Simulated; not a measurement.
# B₂H₂F₄: single points with varied inputs, part 2 of 2

Gaussian basis; the settings change from run to run. The steps go on from the part before.

## Step 7: BLYP/aug-cc-pVDZ

Set apart from the defaults: D4 dispersion, high accuracy, the search for lower states set to light.

Input file in.yaml:

```yaml
crystal:
  periodic: [false, false, false]
  atoms:
    - {symbol: F, position_ang: [1.054885, -1.462216, 1.057741]}
    - {symbol: B, position_ang: [0.988942, -0.304839, 0.428948]}
    - {symbol: F, position_ang: [0.248461, -0.482636, -0.914725]}
    - {symbol: B, position_ang: [-0.988935, 0.304843, -0.428940]}
    - {symbol: F, position_ang: [-1.055012, 1.462195, -1.057766]}
    - {symbol: F, position_ang: [-0.248418, 0.482722, 0.914693]}
    - {symbol: H, position_ang: [1.932211, 0.405936, 0.310323]}
    - {symbol: H, position_ang: [-1.932144, -0.406005, -0.310264]}
basis:
  gaussian: {orbitals: aug-cc-pVDZ}
hamiltonian: {xc: {name: BLYP}, dispersion: d4}
accuracy: high
scf: {lower_state_search: light}
```

The run is started by

```
dft run in.yaml --threads 4 --pin off --events-out ev --progress --plain --max-ram 10444MiB
```

Output:

```text
Functional definition: BLYP
  name "BLYP"
  cite "Becke, Phys. Rev. A 38, 3098 (1988) doi:10.1103/PhysRevA.38.3098"
  cite "Lee, Yang & Parr, Phys. Rev. B 37, 785 (1988) doi:10.1103/PhysRevB.37.785"
  parameter beta = 0.0042
  parameter a = 0.04918
  parameter b = 0.132
  parameter c = 0.2533
  parameter d = 0.349
  exchange = b88_x(beta = beta)
  correlation = lyp_c(a = a, b = b, c = c, d = d)
3186 factors; integrals over basis functions are off by at most 2.9e-9 eV
mean field evaluation 1: about -12253.4136 eV, gradient 5.2e1 eV
mean field evaluation 2: about -12246.6041 eV, gradient 8.8e1 eV
mean field evaluation 4: about -12257.5345 eV, gradient 4.2e0 eV
mean field evaluation 8: about -12257.5622 eV, gradient 2.2e-2 eV
mean field evaluation 16: about -12257.5622 eV, gradient 3.2e-6 eV
mean field -12257.56222306 eV, -450.4571032234 hartree, gradient 6.0e-8 eV, S^2 0.000000; 0 other end points of the search recorded, 0 dependent functions left out
reference -12257.56230229 eV, -450.4571061351 hartree; 24, 24 occupied and 132, 132 virtual orbitals, 3186 factors
Total energy: -12257.83973370 eV, -450.4673015512 hartree
```

It took 4.8 s on 4 threads of Arm Neoverse V2, shared host; peak memory 0.65 GiB.

## Step 8: wB97M-V/cc-pVTZ-DK

This run has atoms shaken by 0.15 Å, the search for lower states set to off.

Input file in.yaml:

```yaml
crystal:
  periodic: [false, false, false]
  atoms:
    - {symbol: F, position_ang: [1.119997, -1.450188, 1.388068]}
    - {symbol: B, position_ang: [1.094106, -0.505205, 0.548804]}
    - {symbol: F, position_ang: [0.607063, -0.368364, -0.868000]}
    - {symbol: B, position_ang: [-0.847008, 0.186055, -0.546384]}
    - {symbol: F, position_ang: [-1.074159, 1.433528, -1.208255]}
    - {symbol: F, position_ang: [-0.422086, 0.465728, 0.717714]}
    - {symbol: H, position_ang: [2.221737, 0.509147, 0.352390]}
    - {symbol: H, position_ang: [-2.013621, -0.265115, -0.349951]}
basis:
  gaussian: {orbitals: cc-pVTZ-DK}
hamiltonian: {xc: {name: wB97M-V}}
scf: {lower_state_search: off}
output: {forces: true}
```

Launched as before.

Output, cut to the lines that bear on the results:

```text
Functional definition: wB97M-V
  name "wB97M-V"
  cite "Mardirossian & Head-Gordon, J. Chem. Phys. 144, 214110 (2016) doi:10.1063/1.4952647"
  cite "Becke, J. Chem. Phys. 107, 8554 (1997) doi:10.1063/1.475007"
  cite "Vydrov & Van Voorhis, J. Chem. Phys. 133, 244103 (2010) doi:10.1063/1.3521275"
  # Of w^i u^j: cxij and so on, Table III.
[...]
  gx(w, u) = 1 - cx + cx01*u + cx10*w
  gss(w, u) = css00 + css04*u^4 + css10*w + css20*w^2 + css43*w^4*u^3
  gos(w, u) = cos00 + cos10*w + (cos20 + cos21*u)*w^2 + (cos60 + cos61*u)*w^6
[...]
      + integral(e_c_pw_mod_opposite_spin*gos(b97_w_opposite, b97_u_opposite)) + vv10(b, c)
[...]
1130 factors; their error is unknown
228 factors; integrals over basis functions are off by at most 1.3e-5 eV
[...]
Total energy: -12266.86201851 eV, -450.7988644024 hartree
Relativity: scalar
Atom 0 at     1.119997    -1.450188     1.388068 Å, force    -0.770038    -1.403036     0.185216 eV/Å
Atom 1 at     1.094106    -0.505205     0.548804 Å, force     3.623829     6.148133    -1.824901 eV/Å
Atom 2 at     0.607063    -0.368364    -0.868000 Å, force    -0.989522    -2.188018    -0.777154 eV/Å
Atom 3 at    -0.847008     0.186055    -0.546384 Å, force    -3.909691     3.530957    -1.423992 eV/Å
Atom 4 at    -1.074159     1.433528    -1.208255 Å, force     1.242474    -2.288113     0.254178 eV/Å
Atom 5 at    -0.422086     0.465728     0.717714 Å, force     1.774441     0.005811     3.613617 eV/Å
Atom 6 at     2.221737     0.509147     0.352390 Å, force    -2.644147    -2.647738     1.173226 eV/Å
Atom 7 at    -2.013621    -0.265115    -0.349951 Å, force     1.672655    -1.157997    -1.200191 eV/Å
Dipole moment:     0.239958    -0.461146     0.139190 e Å
Checks for a lower state left out: stability, starts, cluster_reference, orbital_swaps, neighbouring_geometries, increment
```

Run time: 4.7 s. Hardware: 4 threads of Arm Neoverse V2, shared host; peak memory 0.52 GiB.

Largest force 7.366 eV/Å, dipole 2.58 D.

## Step 9: wB97X-V/cc-pVTZ-DK

This run has coordinates scaled by 0.92, a grid of angular degree 11, high accuracy.

Input file in.yaml:

```yaml
crystal:
  periodic: [false, false, false]
  atoms:
    - {symbol: F, position_ang: [0.970494, -1.345239, 0.973122]}
    - {symbol: B, position_ang: [0.909827, -0.280452, 0.394632]}
    - {symbol: F, position_ang: [0.228585, -0.444025, -0.841547]}
    - {symbol: B, position_ang: [-0.909820, 0.280456, -0.394624]}
    - {symbol: F, position_ang: [-0.970611, 1.345220, -0.973145]}
    - {symbol: F, position_ang: [-0.228545, 0.444104, 0.841517]}
    - {symbol: H, position_ang: [1.777634, 0.373461, 0.285497]}
    - {symbol: H, position_ang: [-1.777573, -0.373524, -0.285443]}
basis:
  gaussian: {orbitals: cc-pVTZ-DK, final_grid: {core_spheres: 5, valence_spheres: 4, degree: 11}}
hamiltonian: {xc: {name: wB97X-V}}
accuracy: high
output: {forces: true}
```

The command is unchanged.

Output, cut to the lines that bear on the results:

```text
Functional definition: wB97X-V
  name "wB97X-V"
  cite "Mardirossian & Head-Gordon, Phys. Chem. Chem. Phys. 16, 9904 (2014) doi:10.1039/C3CP54374A"
  cite "Becke, J. Chem. Phys. 107, 8554 (1997) doi:10.1063/1.475007"
  cite "Vydrov & Van Voorhis, J. Chem. Phys. 133, 244103 (2010) doi:10.1063/1.3521275"
[...]
      + integral(e_c_pw_opposite_spin*poly(b97_u_opposite, cos0, cos1)) + vv10(b, c)
3671 factors; integrals over basis functions are off by at most 3.3e-9 eV
364 factors; integrals over basis functions are off by at most 1.8e-9 eV
[...]
mean field -12266.94163123 eV, -450.8017901160 hartree, gradient 2.8e-8 eV, S^2 0.000000; 0 other end points of the search recorded, 0 dependent functions left out
[...]
reference -12266.94163095 eV, -450.8017901056 hartree; 24, 24 occupied and 184, 184 virtual orbitals, 3671 factors
Total energy: -12266.94163095 eV, -450.8017901056 hartree
Relativity: scalar
Atom 0 at     0.970494    -1.345239     0.973122 Å, force     0.898422    -7.223689     4.056462 eV/Å
Atom 1 at     0.909827    -0.280452     0.394632 Å, force     1.050407     3.360268    -1.483046 eV/Å
Atom 2 at     0.228585    -0.444025    -0.841547 Å, force     1.326051    -2.586242    -4.908218 eV/Å
Atom 3 at    -0.909820     0.280456    -0.394624 Å, force    -1.050136    -3.360302     1.482923 eV/Å
Atom 4 at    -0.970611     1.345220    -0.973145 Å, force    -0.899113     7.223498    -4.056536 eV/Å
Atom 5 at    -0.228545     0.444104     0.841517 Å, force    -1.325825     2.586654     4.908246 eV/Å
Atom 6 at     1.777634     0.373461     0.285497 Å, force     2.736540     1.954460    -0.287662 eV/Å
Atom 7 at    -1.777573    -0.373524    -0.285443 Å, force    -2.736347    -1.954646     0.287832 eV/Å
Dipole moment:     0.000023     0.000008     0.000010 e Å
```

It took 22 s on 4 threads of Arm Neoverse V2, shared host; peak memory 1.3 GiB.

Largest force 8.333 eV/Å, dipole 0.00 D.

## Step 10: r2SCAN50/6-31G*

Set apart from the defaults: coordinates scaled by 1.25, density fitting with cc-pVTZ-jkfit, D3(BJ) dispersion.

Input file in.yaml:

```yaml
crystal:
  periodic: [false, false, false]
  atoms:
    - {symbol: F, position_ang: [1.318606, -1.827770, 1.322176]}
    - {symbol: B, position_ang: [1.236177, -0.381049, 0.536185]}
    - {symbol: F, position_ang: [0.310577, -0.603295, -1.143406]}
    - {symbol: B, position_ang: [-1.236169, 0.381054, -0.536175]}
    - {symbol: F, position_ang: [-1.318765, 1.827744, -1.322208]}
    - {symbol: F, position_ang: [-0.310523, 0.603402, 1.143366]}
    - {symbol: H, position_ang: [2.415264, 0.507420, 0.387904]}
    - {symbol: H, position_ang: [-2.415180, -0.507506, -0.387830]}
basis:
  gaussian: {orbitals: "6-31G*", fitting: {mean_field: cc-pVTZ-jkfit}}
hamiltonian: {xc: {name: r2SCAN50}, dispersion: d3bj}
```

Same command.

Output, cut to the lines that bear on the results:

```text
Warning: the engine holds no damping parameters fitted to this dispersion correction and functional, so the run takes those fitted to r2scan50 beside the three-body term, which d3bj leaves out (hamiltonian.dispersion, under Limitations)
Functional definition: r2SCAN50
  name "r2SCAN50"
  cite "Bursch, Neugebauer, Ehlert & Grimme, J. Chem. Phys. 156, 134105 (2022) doi:10.1063/5.0086040"
  cite "Furness, Kaplan, Ning, Perdew & Sun, J. Phys. Chem. Lett. 11, 8208 (2020) doi:10.1021/acs.jpclett.0c02405"
  cite "Furness, Kaplan, Ning, Perdew & Sun, J. Phys. Chem. Lett. 11, 9248 (2020) doi:10.1021/acs.jpclett.0c03077"
  parent r2scan
[...]
534 factors; integrals over basis functions are off by at most 1.9e-1 eV
[...]
mean field -12240.90290132 eV, -449.8448844417 hartree, gradient 1.4e-5 eV, S^2 0.000000; 0 other end points of the search recorded, 0 dependent functions left out
reference -12240.90290474 eV, -449.8448845674 hartree; 24, 24 occupied and 70, 70 virtual orbitals, 534 factors
Total energy: -12240.94757673 eV, -449.8465262324 hartree
```

Wall time 1.2 s (4 threads of Arm Neoverse V2, shared host).

## Step 11: The runs in one table

```tsv
level	charge	multiplicity	geometry	functions	energy (eV)	time
r2SCAN0/def2-mTZVP	0	3	relaxed	120	-12246.904	15 s
revPBE/def2-mTZVPP	0	1	relaxed	144	-12259.097	4.3 s
PBE0/6-31++G**	0	1	relaxed	126	-12246.514	4.5 s
PBE0-DH/cc-pVTZ-DK	0	1	shaken	208	-12260.363	15 s
HF/cc-pVDZ	0	1	relaxed	94	-12204.487	1.3 s
BLYP/aug-cc-pVDZ	0	1	relaxed	156	-12257.840	4.8 s
wB97M-V/cc-pVTZ-DK	0	1	shaken	208	-12266.862	4.7 s
wB97X-V/cc-pVTZ-DK	0	1	scaled	208	-12266.942	22 s
r2SCAN50/6-31G*	0	1	scaled	94	-12240.948	1.2 s
```

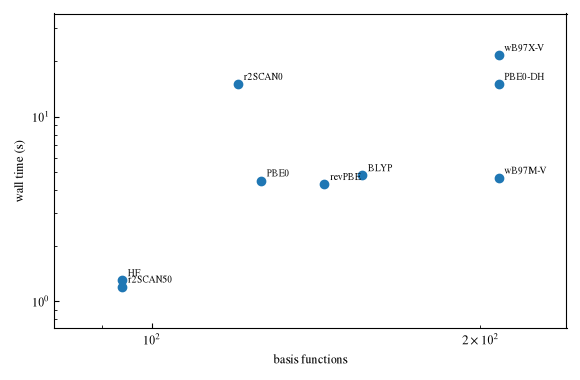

Wall time against the number of basis functions (shared host).

## Step 12: What came out

This closing draws on all 2 parts.

| quantity | value |
| --- | --- |
| runs | 9 |
| quickest | r2SCAN50/6-31G*, 1.2 s |
| slowest | wB97X-V/cc-pVTZ-DK, 22 s |
| spread of total energies, same state and geometry | 54.6 eV |
| dipole, same state and geometry | 0.00 to 0.00 D |

What this shows: Run time spans a factor of 18, from r2SCAN50/6-31G* to wB97X-V/cc-pVTZ-DK. The jobs differ in tasks and options as well as level. The totals spread over 55 eV; they can't be compared across methods or bases. At the PBE0-D4/def2-TZVP geometry and in the same state, runs without warnings or point charges leave forces up to 0.95 eV/Å (revPBE/def2-mTZVPP), against 8.3 eV/Å where the atoms were moved.
